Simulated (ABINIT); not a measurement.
# Beyond one shot: NaCoO2 (R-3m)

Wanted: G0W0 and self-consistent gaps of NaCoO2 (R-3m), with the cost of the cycles.

Calculated with ABINIT 10.8.3; PBEsol and many-body steps on it, plane waves.

### Step 1. The starting structure

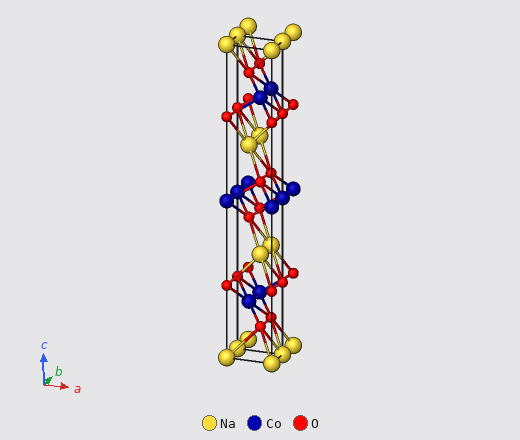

Start, viewed slightly off an axis; sodium yellow, cobalt blue, oxygen red. 1×2×1 cells are drawn. This picture shows the conventional cell, with its axes. Bonds to atoms that aren't drawn are left out. Some periodic images of atoms are drawn too.

Coordinates:

```cif
data_structure
_symmetry_space_group_name_H-M 'R-3m:H'
_symmetry_Int_Tables_number 166
_cell_length_a 2.8814
_cell_length_b 2.8814
_cell_length_c 15.4400
_cell_angle_alpha 90.000
_cell_angle_beta 90.000
_cell_angle_gamma 120.000
_cell_volume 111.01
loop_
_atom_site_label
_atom_site_type_symbol
_atom_site_symmetry_multiplicity
_atom_site_Wyckoff_symbol
_atom_site_fract_x
_atom_site_fract_y
_atom_site_fract_z
_atom_site_occupancy
Na1 Na 3 a 0.00000 0.00000 0.00000 1
Co1 Co 3 b 0.66667 0.33333 0.83333 1
O1 O 6 c 0.33333 0.66667 0.89726 1
```

The cell and positions are those that the Materials Project relaxed with its own functionals (PBE, PBE+U or r2SCAN), kept fixed.

### Step 2. Empty states on the mesh, 4×4×4 mesh, 47 bands

This step: ABINIT 10.8.3; DFT, PBEsol, plane waves, norm-conserving pseudopotentials.

The sums over transitions need many empty states on a uniform mesh; this step solves for them.

Input file run.abi:

```
acell 3*1.0 Angstrom
rprim 
  1.440684582185 0.831779631315 5.146655142004
  -1.440684582185 0.831779631315 5.146655142004
  0.000000000000 -1.663559262711 5.146655141991
ntypat 3
znucl 11 27 8
natom 4
typat 1 2 3 3
xred 
  0.000000000000 0.000000000000 0.000000000000
  0.500000000000 0.500000000000 0.500000000000
  0.230592940000 0.230592940000 0.230592940000
  0.769407060000 0.769407060000 0.769407060000
pp_dirpath "pseudos"
pseudos "Na.upf, Co.upf, O.upf"
ecut 42
ngkpt 4 4 4
nshiftk 1
shiftk 0 0 0
kptopt 1
chksymbreak 0
iscf -2
irdden 1
istwfk *1
nband 47
nbdbuf 4
tolwfr 1e-09
nstep 60
prtvol 0
indata_prefix "in"
outdata_prefix "out"
tmpdata_prefix "tmp"
```

The run is started by

```bash
OMP_NUM_THREADS=1 mpirun -n 8 abinit run.abi > log
```

Numbers of over 12 decimals in the logs are rounded to 6 here.

Log:

```text
.Version 10.8.3 of ABINIT. v10.8.2 released Aug 2026.

 Symmetries : space group R-3 m (#166); Bravais hR (rhombohedral)
[... echo of the input left out ...]
== DATASET  1 ==================================================================
-   mpi_nproc: 8, omp_nthreads: 1 (-1 if OMP is not activated)
-    --> not optimal distribution: autoparal keyword recommended in input file <--

--- !DatasetInfo
iteration_state: {dtset: 1, }
dimensions: {natom: 4, nkpt: 13, mband: 47, nsppol: 1, nspinor: 1, nspden: 1, mpw: 3268, }
cutoff_energies: {ecut:  42.0, pawecutdg:  -1.0, }
[...]
0.87919    0.87919    0.88425    0.92117    0.92117    0.95187    1.08106    1.08106
   1.09011    1.10583    1.23598    1.23684    1.23684    1.24099    1.24099    1.31414
   1.31414    1.53315    1.62024    1.62024    1.66802    1.67384    1.67384
 prteigrs : prtvol=0 or 1, do not print more k-points.

== END DATASET(S) ==============================================================
================================================================================

 -outvars: echo values of variables after computation  --------
            nband          47
             nkpt          13
          spgroup         166
 [... the other variables as echoed above ...]

 Calculation completed.
```

It took 11 s on 8 MPI ranks of Arm Neoverse V2, shared host; peak memory 0.64 GiB.

Numbers from this step:

* gap: 0.7864 eV
* k of the valence top: 0.5, 0.25, 0.25
* k of the conduction bottom: 0.5, 0.25, 0.25
* least direct gap: 0.7864 eV
* k points computed: 13
* lowest point of the top converged band, above the valence top: 35.30 eV

On this mesh the gap is 0.786 eV.

The density comes from a self-consistent run that is not shown.

### Step 3. Screening, 4×4×4 mesh, 43 bands, screening to 106.1 eV

The RPA dielectric matrix is built and inverted for each q.

This step: RPA screening on PBEsol, plane waves, norm-conserving pseudopotentials.

Changes to run.abi since step 2:

```diff
@@ -22,10 +22,11 @@
 chksymbreak 0
-iscf -2
-irdden 1
 istwfk *1
-nband 47
-nbdbuf 4
-tolwfr 1e-09
-nstep 60
-prtvol 0
+occopt 1
+irdwfk 1
+optdriver 3
+nband 43
+ecuteps 3.9
+inclvkb 2
+awtr 1
+symchi 1
 indata_prefix "in"
```

Log:

```text
.Version 10.8.3 of ABINIT. v10.8.2 released Aug 2026.

 Symmetries : space group R-3 m (#166); Bravais hR (rhombohedral)
[... echo of the input left out ...]
== DATASET  1 ==================================================================
-   mpi_nproc: 8, omp_nthreads: 1 (-1 if OMP is not activated)

--- !DatasetInfo
iteration_state: {dtset: 1, }
dimensions: {natom: 4, nkpt: 13, mband: 43, nsppol: 1, nspinor: 1, nspden: 1, mpw: 3268, }
cutoff_energies: {ecut:  42.0, pawecutdg:  -1.0, }
electrons: {nelect:   3.80000000E+01, charge:   0.00000000E+00, occopt:   1.00000000E+00, tsmear:   1.00000000E-02, }

 SCREENING: Calculation of the susceptibility and dielectric matrices

 Based on a program developped by R.W. Godby, V. Olevano, G. Onida, and L. Reining.
 Incorporated in ABINIT by V. Olevano, G.-M. Rignanese, and M. Torrent.
.Using double precision arithmetic ; gwpc =  8

[... cell and pseudopotentials left out ...]
--------------------------------------------------------------------------------

 ==== K-mesh for the wavefunctions ====
 Number of points in the irreducible wedge :    13
[... list of points left out ...]
 Together with 12 symmetry operations and time-reversal symmetry
 yields    64 points in the full Brillouin Zone.

 ==== Q-mesh for the screening function ====
 Number of points in the irreducible wedge :    13
[... list of points left out ...]
 Together with 12 symmetry operations and time-reversal symmetry
 yields    64 points in the full Brillouin Zone.

 setmesh: FFT mesh size selected  =    40x   40x   40
          total number of points  =        64000

 vcoul_init : cutoff-mode = AUXILIARY_FUNCTION
 q-points for optical limit:   1
     1)      0.000010    0.000020    0.000030

- screening: taking advantage of time-reversal symmetry
- Maximum band index for partially occupied states nbvw = 19
- Remaining bands to be divided among processors   nbcw = 24
- Number of bands treated by each node ~3

 Number of electrons calculated from density =   38.0000; Expected =   38.0000
 average of density, n =  0.152172
 r_s =    1.1620
 omega_plasma =   37.6290 [eV]

 calculating chi0 at frequencies [eV] :
  1    0.000000E+00    0.000000E+00
  2    0.000000E+00    3.762897E+01

--------------------------------------------------------------------------------
  q-point number  1        q = ( 0.000000, 0.000000, 0.000000) [r.l.u.]
--------------------------------------------------------------------------------
[... chi0 elements left out ...]
 For q-point:  0.000010 0.000020 0.000030
  dielectric constant =  10.3425
  dielectric constant without local fields =  11.1463

  Average fulfillment of the sum rule on Im[epsilon] for q-point    1 :     25.75  [%]
[... wings left out ...]
  q-point number  2        q = ( 0.250000, 0.000000, 0.000000) [r.l.u.]
--------------------------------------------------------------------------------
[... chi0 elements left out ...]
  Average fulfillment of the sum rule on Im[epsilon] for q-point    2 :     34.50  [%]

 [... 11 further q-points ...]
```

Elapsed: 22 s, on 8 MPI ranks; peak memory 3.1 GiB; 3 min of CPU time.

Numbers from this step:

* ε∞ with local fields, on this mesh, along the program's q direction: 10.34
* the same without local fields: 11.15
* plasma frequency: 37.63 eV
* plane waves in the screening matrix: 99

Local fields lower ε∞ by 7 %.

### Step 4. G0W0

The self-energy is evaluated for the states that the input lists, and the levels follow from it, in one-shot runs by the linearised quasiparticle equation.

This step: G0W0 on PBEsol, plane waves, norm-conserving pseudopotentials.

Changes to run.abi since step 3:

```diff
@@ -25,8 +25,17 @@
 irdwfk 1
-optdriver 3
+optdriver 4
 nband 43
+gwcalctyp 0
+ecutsigx 42
+symsigma 1
+nkptgw 2
+kptgw 
+  0.5000000000 0.2500000000 0.2500000000
+  0.0000000000 0.0000000000 0.0000000000
+bdgw 
+  18 21
+  17 21
 ecuteps 3.9
-inclvkb 2
-awtr 1
-symchi 1
+irdscr 1
+ppmodel 1
 indata_prefix "in"
```

Log:

```text
.Version 10.8.3 of ABINIT. v10.8.2 released Aug 2026.

 Symmetries : space group R-3 m (#166); Bravais hR (rhombohedral)
[... echo of the input left out ...]
== DATASET  1 ==================================================================
-   mpi_nproc: 8, omp_nthreads: 1 (-1 if OMP is not activated)

--- !DatasetInfo
iteration_state: {dtset: 1, }
dimensions: {natom: 4, nkpt: 13, mband: 43, nsppol: 1, nspinor: 1, nspden: 1, mpw: 3268, }
cutoff_energies: {ecut:  42.0, pawecutdg:  -1.0, }
electrons: {nelect:   3.80000000E+01, charge:   0.00000000E+00, occopt:   1.00000000E+00, tsmear:   1.00000000E-02, }

 SIGMA: Calculation of the GW corrections

 Based on a program developped by R.W. Godby, V. Olevano, G. Onida, and L. Reining.
 Incorporated in ABINIT by V. Olevano, G.-M. Rignanese, and M. Torrent.
.Using double precision arithmetic ; gwpc =  8

[... cell and pseudopotentials left out ...]
--------------------------------------------------------------------------------

 ==== K-mesh for the wavefunctions ====
 Number of points in the irreducible wedge :    13
[... list of points left out ...]
 Together with 12 symmetry operations and time-reversal symmetry
 yields    64 points in the full Brillouin Zone.

 ==== Q-mesh for screening function ====
 Number of points in the irreducible wedge :    13
[... list of points left out ...]
 Together with 12 symmetry operations and time-reversal symmetry
 yields    64 points in the full Brillouin Zone.

 vcoul_init : cutoff-mode = AUXILIARY_FUNCTION
 q-points for optical limit:   1
     1)      0.000010    0.000020    0.000030
 setmesh: FFT mesh size selected  =    60x   60x   60
          total number of points  =       216000

 Number of electrons calculated from density =   38.0000; Expected =   38.0000
 average of density, n =  0.152172
 r_s =    1.1620
 omega_plasma =   37.6290 [eV]

 === KS Band Gaps ===
  >>>> For spin  1
   Minimum direct gap =   0.7864 [eV], located at k-point      :   0.5000  0.2500  0.2500
   Fundamental gap    =   0.7864 [eV], Top of valence bands at :   0.5000  0.2500  0.2500
                                       Bottom of conduction at :   0.5000  0.2500  0.2500
 SIGMA fundamental parameters:
 PLASMON POLE MODEL  1
 number of plane-waves for SigmaX                 3179
 number of plane-waves for SigmaC and W             99
 number of plane-waves for wavefunctions          3179
 number of bands                                    43
 number of independent spin polarizations            1
 number of spinorial components                      1
 number of k-points in IBZ                          13
 number of q-points in IBZ                          13
 number of symmetry operations                      12
 number of k-points in BZ                           64
 number of q-points in BZ                           64
 number of frequencies for dSigma/dE                 9
 frequency step for dSigma/dE [eV]                0.25
 number of omega for Sigma on real axis              0
 max omega for Sigma on real axis  [eV]           0.00
 zcut for avoiding poles [eV]                     0.10

 EPSILON^-1 parameters (SCR file):
 dimension of the eps^-1 matrix on file             99
 dimension of the eps^-1 matrix used                99
 number of plane-waves for wavefunctions          3179
 number of bands                                    43
 number of q-points in IBZ                          13
 number of frequencies                               2
 number of real frequencies                          1
 number of imag frequencies                          1

 matrix elements of self-energy operator (all in [eV])

 Perturbative Calculation

--- !SelfEnergy_ee
iteration_state: {dtset: 1, }
kpoint     : [   0.500,    0.250,    0.250, ]
spin       : 1
KS_gap     :    0.786
QP_gap     :    1.753
Delta_QP_KS:    0.966
data: !SigmaeeData |
     Band     E0 <VxcDFT>   SigX SigC(E0)      Z dSigC/dE  Sig(E)    E-E0       E
       18   6.300 -28.470 -36.162   8.407   0.709  -0.411 -27.963   0.507   6.807
       19   6.741 -28.432 -35.734   8.024   0.713  -0.402 -27.917   0.515   7.256
       20   7.528 -26.524 -20.410  -4.090   0.732  -0.367 -25.043   1.481   9.009
       21   8.401 -27.248 -20.860  -4.176   0.724  -0.380 -25.646   1.602  10.002

--- !SelfEnergy_ee
iteration_state: {dtset: 1, }
kpoint     : [   0.000,    0.000,    0.000, ]
spin       : 1
KS_gap     :    2.045
QP_gap     :    3.149
Delta_QP_KS:    1.105
data: !SigmaeeData |
     Band     E0 <VxcDFT>   SigX SigC(E0)      Z dSigC/dE  Sig(E)    E-E0       E
       17   5.588 -28.629 -36.042   8.224   0.697  -0.434 -28.064   0.565   6.153
       18   5.588 -28.629 -36.042   8.224   0.697  -0.434 -28.064   0.565   6.153
       19   6.561 -27.831 -35.332   8.148   0.712  -0.404 -27.371   0.461   7.021
       20   8.605 -27.282 -21.540  -3.580   0.724  -0.382 -25.717   1.565  10.170
       21   8.605 -27.282 -21.540  -3.580   0.724  -0.382 -25.717   1.565  10.170

== END DATASET(S) ==============================================================
================================================================================

 -outvars: echo values of variables after computation  --------
           etotal      0.0000000000E+00
            nband          43
             nkpt          13
          spgroup         166
 [... the other variables as echoed above ...]

 Calculation completed.
```

It took 5.6 s on 8 MPI ranks; peak memory 2.3 GiB; 44 s of CPU time.

This step gave:

| Property | Result |
| --- | --- |
| G0W0 gap on the points computed | 1.753 eV |
| starting gap on the mesh | 0.7864 eV |
| k of the valence top | 0.5, 0.25, 0.25 |
| k of the conduction bottom | 0.5, 0.25, 0.25 |
| Z at the valence top | 0.713 |
| Z at the conduction bottom | 0.732 |
| least direct G0W0 gap on the computed points | 1.753 eV |

The gap on the mesh goes from 0.79 eV to 1.75 eV, a correction of +0.97 eV.

### Step 5. evGW0, cycle 1

This step: evGW0 on PBEsol, plane waves, norm-conserving pseudopotentials.

Changes to run.abi since step 4:

```diff
@@ -27,12 +27,34 @@
 nband 43
-gwcalctyp 0
+gwcalctyp 10
 ecutsigx 42
 symsigma 1
-nkptgw 2
+nkptgw 13
 kptgw 
+  0.0000000000 0.0000000000 0.0000000000
+  0.2500000000 0.0000000000 0.0000000000
+  0.5000000000 0.0000000000 0.0000000000
+  0.2500000000 0.2500000000 0.0000000000
+  0.5000000000 0.2500000000 0.0000000000
+  -0.2500000000 0.2500000000 0.0000000000
+  0.5000000000 0.5000000000 0.0000000000
+  0.2500000000 0.2500000000 0.2500000000
   0.5000000000 0.2500000000 0.2500000000
-  0.0000000000 0.0000000000 0.0000000000
+  -0.2500000000 0.2500000000 0.2500000000
+  0.5000000000 0.5000000000 0.2500000000
+  -0.2500000000 0.5000000000 0.2500000000
+  0.5000000000 0.5000000000 0.5000000000
 bdgw 
-  18 21
-  17 21
+  11 23
+  11 23
+  11 23
+  11 23
+  11 23
+  11 23
+  11 23
+  11 23
+  11 23
+  11 23
+  11 23
+  11 23
+  11 23
 ecuteps 3.9
```

Log:

```text
.Version 10.8.3 of ABINIT. v10.8.2 released Aug 2026.

 Symmetries : space group R-3 m (#166); Bravais hR (rhombohedral)
[... echo of the input left out ...]
== DATASET  1 ==================================================================
-   mpi_nproc: 8, omp_nthreads: 1 (-1 if OMP is not activated)

--- !DatasetInfo
iteration_state: {dtset: 1, }
dimensions: {natom: 4, nkpt: 13, mband: 43, nsppol: 1, nspinor: 1, nspden: 1, mpw: 3268, }
cutoff_energies: {ecut:  42.0, pawecutdg:  -1.0, }
electrons: {nelect:   3.80000000E+01, charge:   0.00000000E+00, occopt:   1.00000000E+00, tsmear:   1.00000000E-02, }

 SIGMA: Calculation of the GW corrections

 Based on a program developped by R.W. Godby, V. Olevano, G. Onida, and L. Reining.
 Incorporated in ABINIT by V. Olevano, G.-M. Rignanese, and M. Torrent.
.Using double precision arithmetic ; gwpc =  8

[... cell and pseudopotentials left out ...]
--------------------------------------------------------------------------------

 ==== K-mesh for the wavefunctions ====
 Number of points in the irreducible wedge :    13
[... list of points left out ...]
 Together with 12 symmetry operations and time-reversal symmetry
 yields    64 points in the full Brillouin Zone.

 ==== Q-mesh for screening function ====
 Number of points in the irreducible wedge :    13
[... list of points left out ...]
 Together with 12 symmetry operations and time-reversal symmetry
 yields    64 points in the full Brillouin Zone.

 vcoul_init : cutoff-mode = AUXILIARY_FUNCTION
 q-points for optical limit:   1
     1)      0.000010    0.000020    0.000030
 setmesh: FFT mesh size selected  =    60x   60x   60
          total number of points  =       216000

 Number of electrons calculated from density =   38.0000; Expected =   38.0000
[...]
spin       : 1
KS_gap     :    1.504
QP_gap     :    2.608
Delta_QP_KS:    1.103
data: !SigmaeeData |
     Band     E_DFT   <VxcDFT>   E(N-1)  <Hhartree>   SigX  SigC[E(N-1)]    Z     dSigC/dE  Sig[E(N)]  DeltaE  E(N)_pert E(N)_diago
[...]
--- !SelfEnergy_ee
iteration_state: {dtset: 1, }
kpoint     : [   0.500,    0.500,    0.500, ]
spin       : 1
KS_gap     :    1.974
QP_gap     :    3.081
Delta_QP_KS:    1.107
data: !SigmaeeData |
     Band     E_DFT   <VxcDFT>   E(N-1)  <Hhartree>   SigX  SigC[E(N-1)]    Z     dSigC/dE  Sig[E(N)]  DeltaE  E(N)_pert E(N)_diago
[...]
22    12.290   -14.225    12.290    26.515    -9.179    -3.679     0.811    -0.233   -13.116     1.109    13.400    13.658
       23    13.610   -15.388    13.610    28.998    -9.383    -4.482     0.806    -0.241   -14.160     1.228    14.838    15.133

 New Fermi energy :        3.126478E-01 Ha ,    8.507579E+00 eV

 === QP Band Gaps ===
  >>>> For spin  1
   Minimum direct gap =   2.0886 [eV], located at k-point      :   0.5000  0.2500  0.2500
   Fundamental gap    =   2.0886 [eV], Top of valence bands at :   0.5000  0.2500  0.2500
                                       Bottom of conduction at :   0.5000  0.2500  0.2500

 writing QP data on file : out_QPS

 Convergence of QP corrections
 >>>>> For spin  1 <<<<<
.  kptgw no:  1; Maximum DeltaE = (  -0.077   0.012) for band index: 11
.  kptgw no:  2; Maximum DeltaE = (   0.054   0.010) for band index: 11
.  kptgw no:  3; Maximum DeltaE = (  -0.020   0.005) for band index: 11
[...]
.  kptgw no: 12; Maximum DeltaE = (   1.456  -0.007) for band index: 10
.  kptgw no: 13; Maximum DeltaE = (   0.048   0.005) for band index: 11

== END DATASET(S) ==============================================================
================================================================================

 -outvars: echo values of variables after computation  --------
           etotal      0.0000000000E+00
            nband          43
             nkpt          13
          spgroup         166
 [... the other variables as echoed above ...]

 Calculation completed.
```

The job ended after 78 s (8 MPI ranks; peak memory 6.5 GiB; 10 min of CPU time).

This step gave:

| Item | Value |
| --- | --- |
| quasiparticle gap on the mesh | 2.089 eV |
| gap of the density functional on the mesh | 0.7864 eV |
| k of the valence top | 0.5, 0.25, 0.25 |
| k of the conduction bottom | 0.5, 0.25, 0.25 |
| Z at the valence top | 0.713 |
| Z at the conduction bottom | 0.732 |
| least direct quasiparticle gap on the computed points | 2.089 eV |

Against G0W0 in ABINIT (4×4×4 mesh, 43 bands, screening to 106.1 eV, Godby-Needs plasmon pole), the gap moves by +0.336 eV. This first cycle still uses the starting levels; it takes the full correction, at all points of the mesh, and its linearised value is 1.753 eV.

### Step 6. evGW0, cycle 2

The corrected levels of the last cycle go back in.

Changes to run.abi since step 5:

```diff
@@ -62,2 +62,3 @@
 ppmodel 1
+irdqps 1
 indata_prefix "in"
```

Log:

```text
.Version 10.8.3 of ABINIT. v10.8.2 released Aug 2026.

 Symmetries : space group R-3 m (#166); Bravais hR (rhombohedral)
[... echo of the input left out ...]
== DATASET  1 ==================================================================
-   mpi_nproc: 8, omp_nthreads: 1 (-1 if OMP is not activated)

--- !DatasetInfo
iteration_state: {dtset: 1, }
dimensions: {natom: 4, nkpt: 13, mband: 43, nsppol: 1, nspinor: 1, nspden: 1, mpw: 3268, }
cutoff_energies: {ecut:  42.0, pawecutdg:  -1.0, }
[...]
.  kptgw no:  3; Maximum DeltaE = (   0.058   0.005) for band index: 11
[...]
.  kptgw no: 12; Maximum DeltaE = (   0.070   0.005) for band index: 11
.  kptgw no: 13; Maximum DeltaE = (  -0.046   0.000) for band index: 10

== END DATASET(S) ==============================================================
================================================================================

 -outvars: echo values of variables after computation  --------
           etotal      0.0000000000E+00
            nband          43
             nkpt          13
          spgroup         166
 [... the other variables as echoed above ...]

 Calculation completed.
```

Run time: 78 s. Hardware: 8 MPI ranks; peak memory 6.5 GiB.

This step gave:

```yaml
quasiparticle_gap_on_the_mesh: 1.957 eV
gap_of_the_density_functional_on_the_mesh: 0.7864 eV
k_of_the_valence_top: 0.5, 0.25, 0.25
k_of_the_conduction_bottom: 0.5, 0.25, 0.25
least_direct_quasiparticle_gap_on_the_computed_points: 1.957 eV
```

Against the cycle before, the gap moves by −0.132 eV.

[end of part 1 of 3]

[Paths, hosts, dates, memory and timing lines, banners, echoed tables and standing remarks are left out of the program output.]

[Logs are printed without paths, hosts, clocks, repeated set-up lines and the standing remarks that a program may print on its own settings, such as how far it seeks lower states.]

[Runs of the session that timed out or met a known fault of the program may be left out.]

[Hosts, paths, dates, database ids (printed as entryN), source tags and the programs' standing remarks are cut or masked in the printed files.]

[G0W0 gaps are taken among the corrected bands and points alone; a level outside them can change the order at an edge.]

[Where the unnamed code stands beside ABINIT at settings called matched, ABINIT's density can come from a denser mesh and the files from another edition; pairs whose starting gaps differed by over 0.03 eV were left out, so agreement reads better than it is.]
